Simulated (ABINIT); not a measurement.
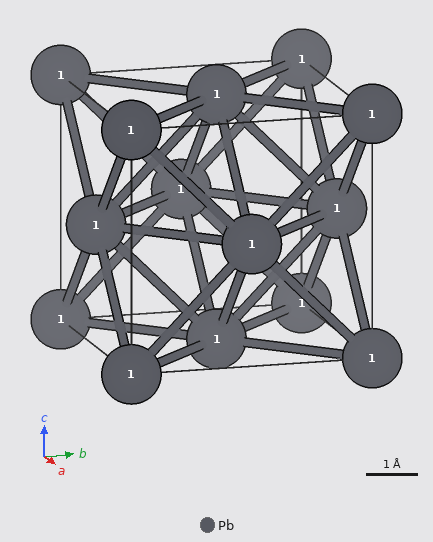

Fig. 1: The structure as given in the input (ball-and-stick view of the cell 4 times as large as that of the calculation, set on its symmetry axes, seen slightly off an axis; atoms are numbered from 1 in the order of the input). An atom can appear more than once, as a periodic image.

**Run report: Pb, phonons q calculation (part 1 of 2)**

System: Pb (Fm-3m, 1 atom in the cell).
Method: Kohn-Sham DFT of a periodic cell, PBE, spin-orbit coupling, PseudoDojo NC FR PBE v0.4 standard, no spin polarisation (ABINIT 10.8.3).

The structure derives from an entry of the Crystallography Open Database.

## The input
```
# Datasets
ndtset 3

# Pseudopotentials
pp_dirpath "./"
pseudos "Pb.upf"

# Structure
acell 6.6144323282 6.6144323282 6.6144323282
rprim
     0.0000000000     0.7071067812     0.7071067812
     0.7071067812     0.0000000000     0.7071067812
     0.7071067812     0.7071067812     0.0000000000
ntypat 1
znucl 82
natom 1
typat 1
xred
            0.0            0.0            0.0

# Plane-wave basis
ecut 24.0

# k points
ngkpt 10 10 10
nshiftk 1
shiftk 0.0 0.0 0.0

# Exchange and correlation
ixc 11

# Bands and occupations
nband 26
occopt 7
tsmear 0.00734986

# Spin
nspinor 2
nspden 1
so_psp 1*1

# SCF cycle
nstep 80

# Output
prteig 0
prtebands 0
prtwf 0
prtden 0
prtpot 0

# Dataset 1: ground state
kptopt1 1
tolvrs1 1.0e-15
prtwf1 1
tolwfr1 1.0e-14
nbdbuf1 4
nline1 6

# Dataset 2: atomic displacements at q = 0.5 0.0 0.5
rfphon2 1
rfatpol2 1 1
rfdir2 1 1 1
getwfk2 1
kptopt2 3
nqpt2 1
qpt2 1/2 0.0 1/2
tolvrs2 1.0e-8

# Dataset 3: atomic displacements at q = 0.5 0.5 0.5
rfphon3 1
rfatpol3 1 1
rfdir3 1 1 1
getwfk3 1
kptopt3 3
nqpt3 1
qpt3 1/2 1/2 1/2
tolvrs3 1.0e-8
```

Run on 4 threads of Arm Neoverse V1, 24 GiB of memory available, shared host.

Run as:
```bash
mpirun --bind-to none -np 4 abinit run.abi > log 2>&1
```

## What the program printed
```
.Version 10.8.3 of ABINIT
 DATASET    1 : space group Fm -3 m (#225); Bravais cF (face-center cubic)
================================================================================
 Values of the parameters that define the memory need for DATASET  1.
     intxc =       0    ionmov =       0      iscf =       7    lmnmax =      16
     lnmax =      16     mgfft =      30  mpssoang =       5    mqgrid =    3001
     natom =       1  nloc_mem =       1    nspden =       1   nspinor =       2
    nsppol =       1      nsym =      48    n1xccc =    2501    ntypat =       1
    occopt =       7   xclevel =       2
       mpw =        1167          nfft =       27000          nkpt =          47
================================================================================
================================================================================

 DATASET    2 : space group Fm -3 m (#225); Bravais cF (face-center cubic)
================================================================================
 Values of the parameters that define the memory need for DATASET  2 (RF).
     intxc =       0      iscf =       7    lmnmax =      16     lnmax =      16
     mgfft =      30  mpssoang =       5    mqgrid =    3001     natom =       1
  nloc_mem =       1    nspden =       1   nspinor =       2    nsppol =       1
      nsym =      48    n1xccc =    2501    ntypat =       1    occopt =       7
   xclevel =       2
      nfft =       27000          nkpt =        1000
================================================================================
================================================================================

 DATASET    3 : space group Fm -3 m (#225); Bravais cF (face-center cubic)
================================================================================
 Values of the parameters that define the memory need for DATASET  3 (RF).
     intxc =       0      iscf =       7    lmnmax =      16     lnmax =      16
     mgfft =      30  mpssoang =       5    mqgrid =    3001     natom =       1
  nloc_mem =       1    nspden =       1   nspinor =       2    nsppol =       1
      nsym =      48    n1xccc =    2501    ntypat =       1    occopt =       7
   xclevel =       2
      nfft =       27000          nkpt =        1000
================================================================================
================================================================================

--------------------------------------------------------------------------------
------------- Echo of variables that govern the present computation ------------
--------------------------------------------------------------------------------
 -outvars: echo values of preprocessed input variables --------
            acell      6.6144323282E+00  6.6144323282E+00  6.6144323282E+00 Bohr
              amu      2.07200000E+02
             ecut      2.40000000E+01 Hartree
           getwfk1          0
           getwfk2          1
           getwfk3          1
                       outvar_i_n : Printing only first  50 k-points.
              ixc          11
           jdtset        1    2    3
                       outvar_i_n : Printing only first  50 k-points.
           kptopt1          1
           kptopt2          3
           kptopt3          3
         kptrlatt       10    0    0      0   10    0      0    0   10
          kptrlen      6.61443233E+01
            natom           1
            nband1         26
            nband2         26
            nband3         26
           nbdbuf           4
           ndtset           3
            ngfft          30      30      30
             nkpt1         47
             nkpt2       1000
             nkpt3       1000
            nline1          6
            nline2          4
            nline3          4
             nqpt1          0
             nqpt2          1
             nqpt3          1
          nspinor           2
            nstep          80
             nsym          48
           ntypat           1
                       prtocc : prtvol=0, do not print more k-points.
                       prtocc : prtvol=0, do not print more k-points.
           occopt           7
        optdriver1          0
        optdriver2          1
        optdriver3          1
           prtden           0
        prtebands           0
           prteig           0
            prtwf1          1
            prtwf2          0
            prtwf3          0
              qpt1     0.00000000E+00  0.00000000E+00  0.00000000E+00
              qpt2     5.00000000E-01  0.00000000E+00  5.00000000E-01
              qpt3     5.00000000E-01  5.00000000E-01  5.00000000E-01
           rfphon1          0
           rfphon2          1
           rfphon3          1
            rprim      0.0000000000E+00  7.0710678120E-01  7.0710678120E-01
                       7.0710678120E-01  0.0000000000E+00  7.0710678120E-01
                       7.0710678120E-01  7.0710678120E-01  0.0000000000E+00
          spgroup         225
           tolvrs1     1.00000000E-15
           tolvrs2     1.00000000E-08
           tolvrs3     1.00000000E-08
           tolwfr1     1.00000000E-14
           tolwfr2     0.00000000E+00
           tolwfr3     0.00000000E+00
           tsmear      7.34986000E-03 Hartree
            typat      1
                       outvars : Printing only first  50 k-points.
            znucl       82.00000

================================================================================

 chkinp: Checking input parameters for consistency, jdtset=   1.

 chkinp: Checking input parameters for consistency, jdtset=   2.

 chkinp: Checking input parameters for consistency, jdtset=   3.

================================================================================
== DATASET  1 ==================================================================

--- !DatasetInfo
iteration_state: {dtset: 1, }
dimensions: {natom: 1, nkpt: 47, mband: 26, nsppol: 1, nspinor: 2, nspden: 1, mpw: 1167, }
cutoff_energies: {ecut:  24.0, pawecutdg:  -1.0, }
electrons: {nelect:   1.40000000E+01, charge:   0.00000000E+00, occopt:   7.00000000E+00, tsmear:   7.34986000E-03, }
meta: {optdriver: 0, ionmov: 0, optcell: 0, iscf: 7, paral_kgb: 0, }
...

 Exchange-correlation functional for the present dataset will be:
  GGA: Perdew-Burke-Ernzerhof functional - ixc=11
  J.P.Perdew, K.Burke, M.Ernzerhof, PRL 77, 3865 (1996)

 Real(R)+Recip(G) space primitive vectors, cartesian coordinates (Bohr,Bohr^-1):
 R(1)=  0.0000000  4.6771100  4.6771100  G(1)= -0.1069036  0.1069036  0.1069036
 R(2)=  4.6771100  0.0000000  4.6771100  G(2)=  0.1069036 -0.1069036  0.1069036
 R(3)=  4.6771100  4.6771100  0.0000000  G(3)=  0.1069036  0.1069036 -0.1069036
 Unit cell volume ucvol=  2.0462690E+02 bohr^3
 Angles (23,13,12)=  6.00000000E+01  6.00000000E+01  6.00000000E+01 degrees

 getcut: wavevector=  0.0000  0.0000  0.0000  ngfft=  30  30  30
         ecut(hartree)=     24.000   => boxcut(ratio)=   2.05892

--- Pseudopotential description ------------------------------------------------
- pspini: atom type   1  psp file is ./Pb.upf
  82.00000  14.00000  180423                  znucl, zion, pspdat
12 -101130 2 -1 1782                          pspcod,pspxc,lmax,lloc,mmax
     nproj     2     4     3     0
     spin-orbit psp
        nprojso     4     3     0

   6.23042662E+02                                ecore*ucvol(ha*bohr**3)
--------------------------------------------------------------------------------

================================================================================

--- !BeginCycle
iteration_state: {dtset: 1, }
solver: {iscf: 7, nstep: 80, nline: 6, wfoptalg: 0, }
tolerances: {tolwfr: 1.00E-14, tolvrs: 1.00E-15, }
...

     iter   Etot(hartree)      deltaE(h)  residm     vres2
 ETOT  1  -70.227111199356    -7.023E+01 2.034E-02 1.911E+00
 ETOT  2  -70.237345259771    -1.023E-02 4.014E-05 4.666E-01
 ETOT  3  -70.237499536271    -1.543E-04 4.146E-06 8.336E-03
 ETOT  4  -70.237501884523    -2.348E-06 9.448E-08 6.155E-05
 ETOT  5  -70.237501893797    -9.274E-09 3.858E-09 3.184E-06
 ETOT  6  -70.237501894365    -5.674E-10 1.137E-10 2.870E-08
 ETOT  7  -70.237501894368    -3.567E-12 8.524E-12 1.657E-09
 ETOT  8  -70.237501894369    -8.384E-13 2.223E-13 2.301E-11
 ETOT  9  -70.237501894369    -2.274E-13 2.169E-14 9.104E-13
 ETOT 10  -70.237501894371    -1.577E-12 9.018E-15 1.087E-13
 ETOT 11  -70.237501894371     1.990E-13 9.253E-15 7.310E-16

 At SCF step   11  max residual=  9.25E-15 < tolwfr=  1.00E-14 AND vres2   =  7.31E-16 < tolvrs=  1.00E-15 =>converged.

 Cartesian components of stress tensor (hartree/bohr^3)
  sigma(1 1)= -6.05743741E-05  sigma(3 2)=  0.00000000E+00
  sigma(2 2)= -6.05743741E-05  sigma(3 1)=  0.00000000E+00
  sigma(3 3)= -6.05743741E-05  sigma(2 1)=  0.00000000E+00

--- !ResultsGS
iteration_state: {dtset: 1, }
comment   : Summary of ground state results
lattice_vectors:
- [  0.0000000,   4.6771100,   4.6771100, ]
- [  4.6771100,   0.0000000,   4.6771100, ]
- [  4.6771100,   4.6771100,   0.0000000, ]
lattice_lengths: [   6.61443,    6.61443,    6.61443, ]
lattice_angles: [ 60.000,  60.000,  60.000, ] # degrees, (23, 13, 12)
lattice_volume:   2.0462690E+02
convergence: {deltae:  1.990E-13, res2:  7.310E-16, residm:  9.253E-15, diffor: null, }
etotal    :  -7.02375019E+01
entropy   :   0.00000000E+00
fermie    :   1.97515461E-01
cartesian_stress_tensor: # hartree/bohr^3
- [ -6.05743741E-05,   0.00000000E+00,   0.00000000E+00, ]
- [  0.00000000E+00,  -6.05743741E-05,   0.00000000E+00, ]
- [  0.00000000E+00,   0.00000000E+00,  -6.05743741E-05, ]
pressure_GPa:   1.7822E+00
xred      :
- [  0.0000E+00,   0.0000E+00,   0.0000E+00, Pb]
cartesian_forces: # hartree/bohr
- [ -0.00000000E+00,  -0.00000000E+00,  -0.00000000E+00, ]
force_length_stats: {min:   0.00000000E+00, max:   0.00000000E+00, mean:   0.00000000E+00, }
...

 Integrated electronic density in atomic spheres:
 ------------------------------------------------
 Atom  Sphere_radius  Integrated_density
    1        2.00000         10.06739431
================================================================================

 ----iterations are completed or convergence reached----

 Mean square residual over all n,k,spin=   31.643E-16; max=  92.526E-16
 reduced coordinates (array xred) for    1 atoms
       0.000000000000      0.000000000000      0.000000000000
 rms dE/dt=  0.0000E+00; max dE/dt=  0.0000E+00; dE/dt below (all hartree)
    1       0.000000000000      0.000000000000      0.000000000000

 cartesian coordinates (angstrom) at end:
    1      0.00000000000000     0.00000000000000     0.00000000000000

 cartesian forces (hartree/bohr) at end:
    1     -0.00000000000000    -0.00000000000000    -0.00000000000000
 frms,max,avg= 0.0000000E+00 0.0000000E+00   0.000E+00  0.000E+00  0.000E+00 h/b
```
